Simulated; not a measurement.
# How the atoms sit in WO₃

WO₃, orthorhombic, space group Pbcn (No. 60), with a = 7.582 Å, b = 7.691 Å and c = 7.520 Å. Cell and atoms were relaxed with PBEsol.

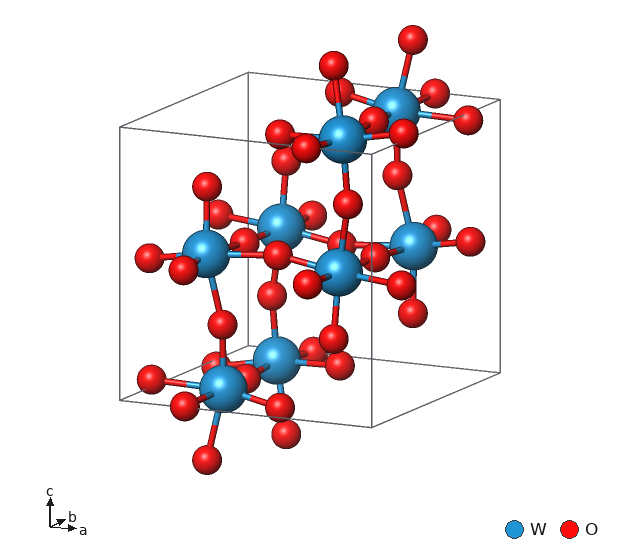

The frame is the conventional cell. Atoms beyond the cell are drawn where they complete the neighbours of those inside.

**How many O atoms surround each W, and how are they arranged?** Six O, at the corners of a distorted octahedron, three at 1.78–1.82 Å and three at 2.00–2.08 Å.

**And seen from O: to which atoms is it bound?** To two W.

**Which formula do these two numbers give?** Each W has 6 bonds to O and each O has 2 to W, so there are 6/2 = 3 O for each W: WO₃.

Cost of the run (cell relaxation, PBEsol, WO3, 32 atoms, k-mesh 4×4×4, cutoff 420 eV): 13 min of wall time on 4 threads of Arm Neoverse V2, shared host.
